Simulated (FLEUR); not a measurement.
# EuS: which magnetic order is lowest, part 3 of 3

A self-consistent run ends on one state, which hangs on the start. Several orders of EuS are started in FLEUR and their energies compared.

FLEUR MaX-R8.1; LDA (VWN) with U = 6.7 eV, J = 0.7 eV on Eu f; all-electron FLAPW, Dirac cores, scalar-relativistic bands.

So far, largest spin moment in the muffin-tin sphere (μB): step 2 (start 1: ferro +) 6.94; step 3 (run 2 (antiferro q=(0,1/2,1/2) +-)) 6.93; step 4 (start 3: antiferro q=(0,0,1/2) +-) 6.94.

The database entry behind the starting cell differs from later determinations by our own check (0.1 to 0.3 % short, probably kX units), so it need not match the best structure at ambient conditions.

## 5. An attempt with other settings

A slip in the input shows what the program catches and what it lets pass.

inp.xml

```
<?xml version="1.0" encoding="UTF-8" standalone="no"?>
<fleurInput fleurInputVersion="0.39">
   <comment>
      EuS
   </comment>
   <calculationSetup>
      <cutoffs Kmax="3.6" Gmax="10.8" GmaxXC="10.8" numbands="0"/>
      <scfLoop itmax="60" minDistance="0.0001" maxIterBroyd="15" imix="straight" alpha="0.6" precondParam="0.0" spinf="2.0" sdNocoIR="T"/>
      <coreElectrons ctail="T" frcor="F" kcrel="0" coretail_lmax="0"/>
      <xcFunctional name="vwn" relativisticCorrections="F"/>
      <magnetism jspins="2"/>
      <soc l_soc="F" theta="0.0" phi="0.0" spav="F"/>
      <expertModes spex="0" secvar="F"/>
      <geometryOptimization l_f="F" forcealpha="1.0" forcemix="BFGS" epsdisp="0.00001" epsforce="0.00001"/>
      <ldaU l_linMix="F" mixParam="0.05" spinf="1.0"/>
   </calculationSetup>
   <cell>
      <bzIntegration valenceElectrons="23.0" mode="hist" fermiSmearingEnergy="0.00110248">
         <kPointListSelection listName="default-1"/>
         <xi:include xmlns:xi="http://www.w3.org/2001/XInclude" href="kpts.xml"> </xi:include>
      </bzIntegration>
      <xi:include xmlns:xi="http://www.w3.org/2001/XInclude" href="sym.xml"> </xi:include>
      <bulkLattice scale="1.0">
         <bravaisMatrix>
            <row-1>    0.0000000000000000     5.6285492621210995     5.6285492621210995</row-1>
            <row-2>    5.6285492621210995     0.0000000000000000     5.6285492621210995</row-2>
            <row-3>    5.6285492621210995     5.6285492621210995     0.0000000000000000</row-3>
         </bravaisMatrix>
      </bulkLattice>
   </cell>
   <atomSpecies>
      <species name="Europium (7.000" element="Eu" atomicNumber="63">
         <mtSphere radius="2.8" gridPoints="925" logIncrement="0.014"/>
         <atomicCutoffs lmax="10" lnonsphr="8"/>
         <electronConfig flipSpins="F">
            <coreConfig>(1s1/2) (2s1/2) (2p1/2) (2p3/2) (3s1/2) (3p1/2) (3p3/2) (4s1/2) (3d3/2) (3d5/2) (4p1/2) (4p3/2) (4d3/2) (4d5/2)</coreConfig>
            <valenceConfig>(5s1/2) (5p1/2) (5p3/2) (6s1/2) (4f5/2) (4f7/2)</valenceConfig>
            <stateOccupation state="(4f5/2)" spinUp="3.0" spinDown="0.0"/>
            <stateOccupation state="(4f7/2)" spinUp="4.0" spinDown="0.0"/>
         </electronConfig>
         <energyParameters s="6" p="6" d="5" f="4"/>
         <ldaU l="3" U="6.7" J="0.7" l_amf="F"/>
         <lo type="SCLO" l="0" n="5" eDeriv="0"/>
         <lo type="SCLO" l="1" n="5" eDeriv="0"/>
      </species>
      <species name="Sulfur (S)" element="S" atomicNumber="16">
         <mtSphere radius="2.17" gridPoints="717" logIncrement="0.016"/>
         <atomicCutoffs lmax="8" lnonsphr="6"/>
         <electronConfig flipSpins="F">
            <coreConfig>(1s1/2) (2s1/2) (2p1/2) (2p3/2)</coreConfig>
            <valenceConfig>(3s1/2) (3p1/2) (3p3/2)</valenceConfig>
            <stateOccupation state="(3p1/2)" spinUp="0.666667" spinDown="0.666667"/>
            <stateOccupation state="(3p3/2)" spinUp="1.333333" spinDown="1.333333"/>
         </electronConfig>
         <energyParameters s="3" p="3" d="3" f="4"/>
      </species>
   </atomSpecies>
   <atomGroups>
      <atomGroup species="Europium (7.000">
         <relPos label="                   1">.0000000000 .0000000000 .0000000000</relPos>
         <force calculate="T" relaxXYZ="TTT"/>
      </atomGroup>
      <atomGroup species="Sulfur (S)">
         <relPos label="                   2">1.000/2.000 1.000/2.000 1.000/2.000</relPos>
         <force calculate="T" relaxXYZ="TTT"/>
      </atomGroup>
   </atomGroups>
   <output dos="F" band="F" slice="F">
      <bandDOS minEnergy="-.5*Htr" maxEnergy="0.5*Htr" sigma="0.015" storeEVData="T"/>
      <plotting iplot="0" polar="F">
         <plot TwoD="T" vec1="  1.0  0.0  0.0" vec2="  0.0  1.0  0.0" vec3="  0.0  0.0  1.0" zero="  0.0  0.0  0.0" file="plot"/>
      </plotting>
      <moessbauerParams electricFieldGradient="F" isomerShift="F" coreHyperfine="F" valenceHyperfine="F"/>
   </output>
</fleurInput>
```

crystal.txt

```
EuS
&input film=F cartesian=F /
0.00000000000  2.97850000000  2.97850000000
2.97850000000  0.00000000000  2.97850000000
2.97850000000  2.97850000000  0.00000000000
1.8897261246
1.0 1.0 1.0

2
63 0.00000000000  0.00000000000  0.00000000000 : 7.000
16 0.50000000000  0.50000000000  0.50000000000

&kpt div1=6 div2=6 div3=6 gamma=T /
```

Run with:

```
$ OMP_NUM_THREADS=1 inpgen -f crystal.txt > inpgen.log  # inp.xml is then edited as shown
$ OMP_NUM_THREADS=1 mpirun -n 4 fleur_MPI > fleur.log
```

Log:

```text
[banner, memory and clock lines left out]
Welcome to FLEUR        (www.flapw.de)
      MaX-Release 8.1          (www.max-centre.eu)

 ========== k-point set info ==========
 Selected k-point list: default-1
 k-point list type: mesh
 6 x 6 x 6
 Number of k points: 16

 [... set-up left out ...]
 Reset of history
 Iteration:     1   Distance:       6.63614356 me/bohr^3
 Iteration:     2   Distance:      10.64132744 me/bohr^3
 Invalid elements in DFT+U matrix after mixing:
 Reset of history
 Iteration:     3   Distance:      41.64966444 me/bohr^3
 Invalid elements in DFT+U matrix after mixing:
 Reset of history
 Iteration:     4   Distance:     270.28550785 me/bohr^3
************FLEUR-Warning*****************
Error message: You lost too much charge
Error from PE:0/4
*****************************************
Warnings not ignored. To make the warning nonfatal create a file 'JUDFT_WARN_ONLY' in the working directory or start FLEUR with the -warn_only command line option.
Memory (rank 0): 0.055 GB (peak 0.061 GB)

--- out.xml (last complete iteration) ---
<iteration numberForCurrentRun="    4" overallNumber="    4">
         [... left out ...]
         <bandgap value="0.0412849287" units="eV"/>
         <sumValenceSingleParticleEnergies value="-16.4337727280" units="Htr"/>
         <FermiEnergy value="-0.0508252103" units="Htr"/>
         [... left out ...]
         <magneticMomentsInMTSpheres units="muBohr">
            <globalMagMoment atomType="1" vec="0.00000   0.00000   0.04204"/>
            <globalMagMoment atomType="2" vec="0.00000   0.00000   0.12604"/>
         </magneticMomentsInMTSpheres>
         [... left out ...]
         <totalEnergy value="   -11248.9320964690" units="Htr">
            <sumOfEigenvalues value="    -6966.0655687178">
               <coreElectrons value="-6949.6317959898"/>
               <valenceElectrons value="-16.4337727280"/>
            </sumOfEigenvalues>
         [... left out ...]
            <freeEnergy value="-11248.9324579605"/>
            <extrapolationTo0K value="-11248.9322772148"/>
         </totalEnergy>
         [... left out ...]
         <ldaUDensityMatrixConvergence>
            <distance spin="1" distance="0.875742"/>
            <distance spin="2" distance="7.008912"/>
         </ldaUDensityMatrixConvergence>
         <densityConvergence units="me/bohr^3">
            <chargeDensity spin="1" distance="73.9462084671"/>
            <chargeDensity spin="2" distance="199.4359449322"/>
            <overallChargeDensity distance="270.2855078458"/>
            <spinDensity distance="132.0273456669"/>
         </densityConvergence>
      </iteration>
```

Wall time 5.4 s (4 MPI ranks of Intel Xeon 6975P-C (Granite Rapids), shared host); peak memory 0.21 GiB.

The run ended with an error.

The program's message: “You lost too much charge”

The fault in the input: linear mixing far too strong.

Taking so much of each new density makes the cycles overshoot; a small alpha with Anderson mixing is the cure.

## 6. The states side by side

Free energies are divided by the number of seeded atoms, so that cells of unlike size compare. Wavevectors q in the names are fractions of the primitive cell's reciprocal vectors.

Orders:

```csv
start,final state,typed order kept,energy over the lowest (meV a seeded atom),largest sphere moment (μB),net moment (μB a primitive cell),mesh matched,CPU time (s)
ferro +,"ferromagnetic, with opposed induced moments",yes,0,6.937,7,yes,25.58
"antiferro q=(0,1/2,1/2) +-",antiferromagnetic,yes,5.826,6.932,0,yes,150.8
"antiferro q=(0,0,1/2) +-",antiferromagnetic,yes,2.183,6.942,0,yes,131.2
```

## 7. Spin–orbit coupling, moments along [001]

Spin–orbit coupling ties the spins to the lattice and lets orbital moments form.

A new self-consistent run of the start ferro +, with the moments along z. Here n_mmp_mat seeds f states of whole m by Hund's three rules. The k list default-1 (kpts.xml, not shown) is a Γ-centred 6×6×6 mesh.

inp.xml

```
<?xml version="1.0" encoding="UTF-8" standalone="no"?>
<fleurInput fleurInputVersion="0.39">
   <comment>
      EuS
   </comment>
   <calculationSetup>
      <cutoffs Kmax="3.6" Gmax="10.8" GmaxXC="10.8" numbands="63"/>
      <scfLoop itmax="130" minDistance="0.0001" maxIterBroyd="15" imix="Anderson" alpha="0.05" precondParam="0.0" spinf="2.0" sdNocoIR="T"/>
      <coreElectrons ctail="T" frcor="F" kcrel="0" coretail_lmax="0"/>
      <xcFunctional name="vwn" relativisticCorrections="F"/>
      <magnetism jspins="2"/>
      <soc l_soc="T" theta="0.0" phi="0.0" spav="F"/>
      <expertModes spex="0" secvar="F"/>
      <geometryOptimization l_f="F" forcealpha="1.0" forcemix="BFGS" epsdisp="0.00001" epsforce="0.00001"/>
      <ldaU l_linMix="F" mixParam="0.05" spinf="1.0"/>
   </calculationSetup>
   <cell>
      <bzIntegration valenceElectrons="23.0" mode="hist" fermiSmearingEnergy="0.00110248">
         <kPointListSelection listName="default-1"/>
         <xi:include xmlns:xi="http://www.w3.org/2001/XInclude" href="kpts.xml"> </xi:include>
      </bzIntegration>
      <xi:include xmlns:xi="http://www.w3.org/2001/XInclude" href="sym.xml"> </xi:include>
      <bulkLattice scale="1.0">
         <bravaisMatrix>
            <row-1>    0.0000000000000000     5.6285492621210995     5.6285492621210995</row-1>
            <row-2>    5.6285492621210995     0.0000000000000000     5.6285492621210995</row-2>
            <row-3>    5.6285492621210995     5.6285492621210995     0.0000000000000000</row-3>
         </bravaisMatrix>
      </bulkLattice>
   </cell>
   <atomSpecies>
      <species name="Europium (7.000" element="Eu" atomicNumber="63">
         <mtSphere radius="2.8" gridPoints="925" logIncrement="0.014"/>
         <atomicCutoffs lmax="10" lnonsphr="8"/>
         <electronConfig flipSpins="F">
            <coreConfig>(1s1/2) (2s1/2) (2p1/2) (2p3/2) (3s1/2) (3p1/2) (3p3/2) (4s1/2) (3d3/2) (3d5/2) (4p1/2) (4p3/2) (4d3/2) (4d5/2)</coreConfig>
            <valenceConfig>(5s1/2) (5p1/2) (5p3/2) (6s1/2) (4f5/2) (4f7/2)</valenceConfig>
            <stateOccupation state="(4f5/2)" spinUp="3.0" spinDown="0.0"/>
            <stateOccupation state="(4f7/2)" spinUp="4.0" spinDown="0.0"/>
         </electronConfig>
         <energyParameters s="6" p="6" d="5" f="4"/>
         <ldaU l="3" U="6.7" J="0.7" l_amf="F"/>
         <lo type="SCLO" l="0" n="5" eDeriv="0"/>
         <lo type="SCLO" l="1" n="5" eDeriv="0"/>
      </species>
      <species name="Sulfur (S)" element="S" atomicNumber="16">
         <mtSphere radius="2.17" gridPoints="717" logIncrement="0.016"/>
         <atomicCutoffs lmax="8" lnonsphr="6"/>
         <electronConfig flipSpins="F">
            <coreConfig>(1s1/2) (2s1/2) (2p1/2) (2p3/2)</coreConfig>
            <valenceConfig>(3s1/2) (3p1/2) (3p3/2)</valenceConfig>
            <stateOccupation state="(3p1/2)" spinUp="0.666667" spinDown="0.666667"/>
            <stateOccupation state="(3p3/2)" spinUp="1.333333" spinDown="1.333333"/>
         </electronConfig>
         <energyParameters s="3" p="3" d="3" f="4"/>
      </species>
   </atomSpecies>
   <atomGroups>
      <atomGroup species="Europium (7.000">
         <relPos label="                   1">.0000000000 .0000000000 .0000000000</relPos>
         <force calculate="T" relaxXYZ="TTT"/>
      </atomGroup>
      <atomGroup species="Sulfur (S)">
         <relPos label="                   2">1.000/2.000 1.000/2.000 1.000/2.000</relPos>
         <force calculate="T" relaxXYZ="TTT"/>
      </atomGroup>
   </atomGroups>
   <output dos="F" band="F" slice="F">
      <bandDOS minEnergy="-.5*Htr" maxEnergy="0.5*Htr" sigma="0.015" storeEVData="T"/>
      <plotting iplot="0" polar="F">
         <plot TwoD="T" vec1="  1.0  0.0  0.0" vec2="  0.0  1.0  0.0" vec3="  0.0  0.0  1.0" zero="  0.0  0.0  0.0" file="plot"/>
      </plotting>
      <moessbauerParams electricFieldGradient="F" isomerShift="F" coreHyperfine="F" valenceHyperfine="F"/>
   </output>
</fleurInput>
```

crystal.txt

```
EuS
&input film=F cartesian=F /
0.00000000000  2.97850000000  2.97850000000
2.97850000000  0.00000000000  2.97850000000
2.97850000000  2.97850000000  0.00000000000
1.8897261246
1.0 1.0 1.0

2
63 0.00000000000  0.00000000000  0.00000000000 : 7.000
16 0.50000000000  0.50000000000  0.50000000000

&soc 0.0000000 0.0000000 /
&kpt div1=6 div2=6 div3=6 gamma=T /
```

Log:

```text
[banner, memory and clock lines left out]
Welcome to FLEUR        (www.flapw.de)
      MaX-Release 8.1          (www.max-centre.eu)

 ========== k-point set info ==========
 Selected k-point list: default-1
 k-point list type: mesh
 6 x 6 x 6
 Number of k points: 36

 [... set-up left out ...]
 Iteration:     1   Distance:       6.65325191 me/bohr^3
 Iteration:     2   Distance:       5.87709827 me/bohr^3
 Iteration:     3   Distance:       2.87691364 me/bohr^3
 Iteration:     4   Distance:       2.15082718 me/bohr^3
 Iteration:     5   Distance:       1.41237812 me/bohr^3
 Iteration:     6   Distance:       0.32852715 me/bohr^3
 Iteration:     7   Distance:       0.28502519 me/bohr^3
 Iteration:     8   Distance:       0.03093191 me/bohr^3
 Iteration:     9   Distance:       0.03008841 me/bohr^3
 Iteration:    10   Distance:       0.00839535 me/bohr^3
 Iteration:    11   Distance:       0.00284433 me/bohr^3
 Iteration:    12   Distance:       0.00152103 me/bohr^3
 Iteration:    13   Distance:       0.00025021 me/bohr^3
 Iteration:    14   Distance:       0.00024591 me/bohr^3
 Iteration:    15   Distance:       0.00001626 me/bohr^3

 ********************************************************************
 Run finished successfully
 Stop message:
   all done
 ********************************************************************

--- out.xml (last complete iteration) ---
<iteration numberForCurrentRun="   15" overallNumber="   15">
         [... left out ...]
         <bandgap value="0.4616142054" units="eV"/>
         <sumValenceSingleParticleEnergies value="-3.1416450904" units="Htr"/>
         <FermiEnergy value="0.2296562389" units="Htr"/>
         [... left out ...]
         <magneticMomentsInMTSpheres units="muBohr">
            <globalMagMoment atomType="1" vec="0.00000   0.00000   6.93033"/>
            <globalMagMoment atomType="2" vec="0.00000   0.00000  -0.05804"/>
         </magneticMomentsInMTSpheres>
         <orbitalMomentsInMTSpheres units="muBohr">
            <globalMagMoment atomType="1" vec="0.00000   0.00000  -0.01256"/>
            <globalMagMoment atomType="2" vec="0.00000   0.00000  -0.00028"/>
         </orbitalMomentsInMTSpheres>
         [... left out ...]
         <totalEnergy value="   -11243.2891532142" units="Htr">
            <sumOfEigenvalues value="    -6892.0877205905">
               <coreElectrons value="-6888.9460755001"/>
               <valenceElectrons value="-3.1416450904"/>
            </sumOfEigenvalues>
         [... left out ...]
            <freeEnergy value="-11243.2891532839"/>
            <extrapolationTo0K value="-11243.2891532491"/>
         </totalEnergy>
         [... left out ...]
         <ldaUDensityMatrixConvergence>
            <distance spin="1" distance="0.000000"/>
            <distance spin="2" distance="0.000000"/>
         </ldaUDensityMatrixConvergence>
         <densityConvergence units="me/bohr^3">
            <chargeDensity spin="1" distance="0.0000119432"/>
            <chargeDensity spin="2" distance="0.0000068942"/>
            <overallChargeDensity distance="0.0000162591"/>
            <spinDensity distance="0.0000107696"/>
         </densityConvergence>
      </iteration>
```

Run time: 19 s. Hardware: 4 MPI ranks; peak memory 0.33 GiB; 75 s of CPU time.

Spin moment in the muffin-tin sphere by atom:

| atom | spin moment in the muffin-tin sphere (μB) |
| --- | --- |
| Eu1 | 6.93 |
| S2 | -0.06 |

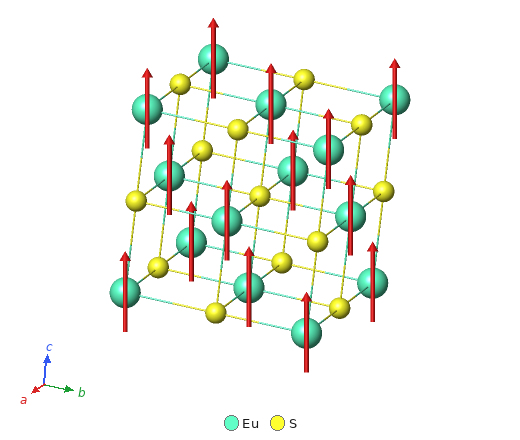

Spin moment in the muffin-tin sphere as arrows, the longest 6.93 μB. Up and down stand for the sign. Arrows give size and sign along the axis of quantisation, drawn up and down the page. Some periodic images of atoms are drawn too.

Read from the output:

```yaml
free_energy: -305945.4838 eV
program_s_band_gap_on_this_mesh_in_a_metal_only_a_level_spacing: 0.4616 eV
magnetization: 6.993 μB
final_state: ferromagnetic, with opposed induced moments
orbital_moment_along_the_spin: -0.01256 μB
```

Orbital moment in the sphere, along the spin axis by atom:

```csv
atom,"orbital moment in the sphere, along the spin axis (μB)"
Eu1,-0.0126
S2,-0.0003
```

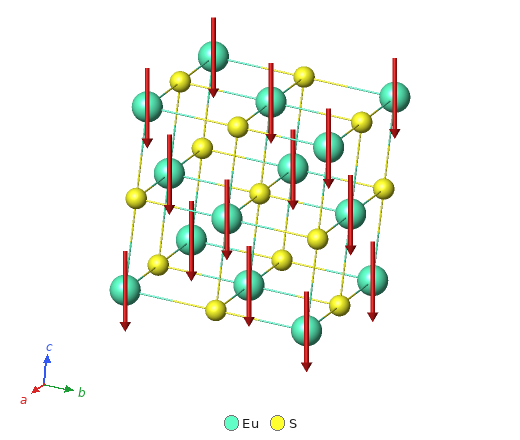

Orbital moment in the sphere, along the spin axis as arrows, the longest 0.0126 μB. Up and down stand for the sign. Arrows give size and sign along the axis of quantisation, drawn up and down the page. Some periodic images of atoms are drawn too.

## 8. Results

```json
{
  "lowest state found": "ferromagnetic (typed ferro +)",
  "largest site spin moment": "6.94 μB",
  "next finished state": "antiferromagnetic, 2.18 meV a seeded atom higher",
  "orbital moment on the atom of largest spin, along its spin (spin–orbit run)": "-0.0126 μB",
  "spin plus orbital moment": "Eu 6.92 μB"
}
```

The lowest state found is ferromagnetic, reached from the start ferro +, with moments up to 6.94 μB. The two lowest states lie so close that the mesh, the functional or spin–orbit coupling could swap them. The shell is near half filling, where Hund's rules give no orbital moment. This is the lowest of 3 finished starts, no proof of the ground state. The f shell is half filled, so the spin-only picture is fair.

[Logs and program files are shortened in this print: banners, set-up blocks, solver, clock and traceback lines can be left out without a mark of their own.]

[Logs are printed without paths, hosts, clocks, repeated set-up lines and the standing remarks that a program may print on its own settings, such as how far it seeks lower states.]

[Hosts, paths, dates, database ids (printed as entryN), source tags and the programs' standing remarks are cut or masked in the printed files.]

[Where a cell is said to come from a database of computed structures, the database is the Materials Project.]
